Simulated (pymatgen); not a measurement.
# Indexing a cubic powder pattern

The plot shows the powder lines of a cubic crystal, for neutrons of 1.225 Å. The first eight lines stand at 2θ = 19.83°, 22.94°, 32.67°, 38.51°, 40.30°, 46.87°, 51.37° and 52.80°. What is the lattice, and how long is the edge of its cell?

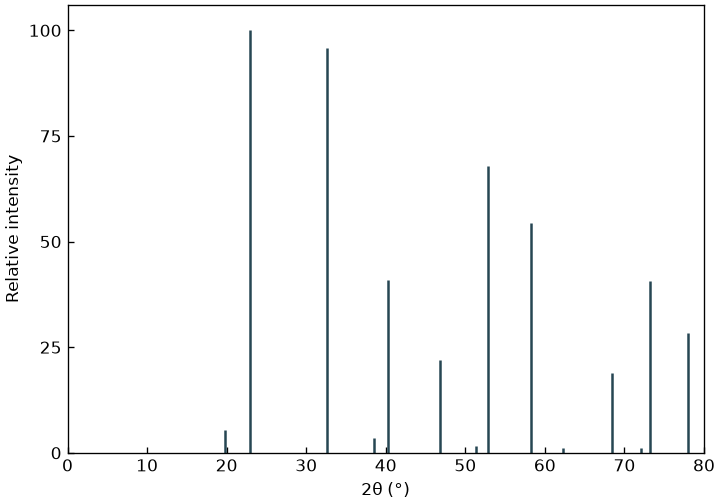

**Answer.**

For a cubic cell sin² θ = λ²(h² + k² + l²)/(4a²), so the values of sin² θ stand to each other as sums of three squares. Divided by the first they become whole only when multiplied by 3:

```
2θ (°)   sin² θ  ratio to the first  × 3  hkl  a (Å)
 19.83  0.02965               1.000    3  111  6.161
 22.94  0.03954               1.334    4  200  6.160
 32.67  0.07910               2.668    8  220  6.160
 38.51  0.10875               3.668   11  311  6.160
 40.30  0.11867               4.002   12  222  6.159
 46.87  0.15817               5.335   16  400  6.160
 51.37  0.18786               6.336   19  331  6.160
 52.80  0.19770               6.668   20  420  6.161
```

The sums 3, 4, 8, 11, 12, 16, 19, 20 belong to indices that are all even or all odd ((111), (200), (220), (311), (222), (400), (331), (420)), which marks a face-centred lattice. Each line then gives a = λ√(h² + k² + l²)/(2 sin θ); the mean is 6.160 Å. The pattern is a simulation for InTe, whose cell in it measures 6.160 Å. Lines under 0.5 % of the strongest are left out.

Cost of the run (pymatgen, neutron powder pattern, InTe): 1.1 s of wall time on 1 thread of AMD EPYC 9R45 (Zen 5), shared host.
